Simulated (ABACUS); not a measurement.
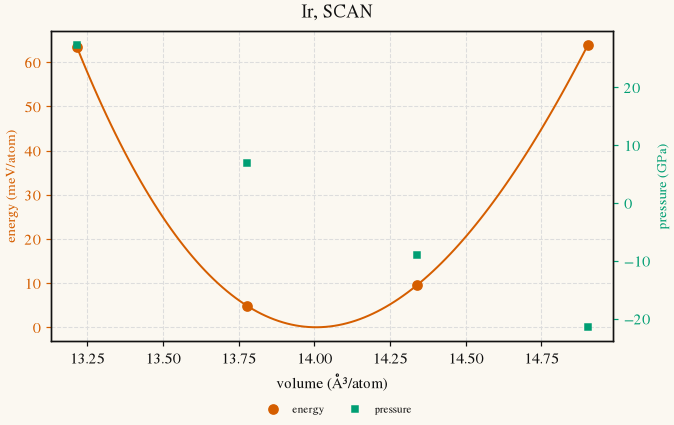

Plotted: energy and pressure against volume for Ir, space group Fm-3m (No. 225).

Structure:
```xyz
1
Lattice="0.0000 1.9156 1.9156 1.9156 0.0000 1.9156 1.9156 1.9156 0.0000" Properties=species:S:1:pos:R:3 pbc="T T T"
Ir    0.0000    0.0000    0.0000
```

Calculation (ABACUS 3.10.1): DFT in plane waves or numerical atomic orbitals with pseudopotentials, no spin polarisation; energies at scaled volumes of the given cell, shape and fractions fixed, counted from the fit's minimum, third-order Birch-Murnaghan fit. Level: SCAN.

```
         setting              value
          k mesh              8×8×8
     occupations        Fermi–Dirac
  smearing width            0.05 eV
      potentials  SG15 ONCV 1.2 PBE
     wave cutoff            1075 eV
  density cutoff            4299 eV
program settings           basis pw
```

Question: Give the fitted equation-of-state parameters.

Answer: A third-order Birch–Murnaghan fit gives V0 = 14.01 Å³/atom, B0 = 405 GPa and B′ = 5.2.

Question: What does the pressure do across the range?

Answer: It falls from 27.25 GPa at volume 13.22 Å³/atom to −21.49 GPa at 14.90 Å³/atom, and changes sign near 14.02 Å³/atom.

Keep in mind: coarse k mesh.

Time and hardware: 4 of the runs behind this (SCAN equation of state) needed 25 to 31 s of wall time each, on 4 MPI ranks of Intel Xeon Platinum 8175M (Skylake/Cascade Lake). The hosts were shared, so the times are rough.
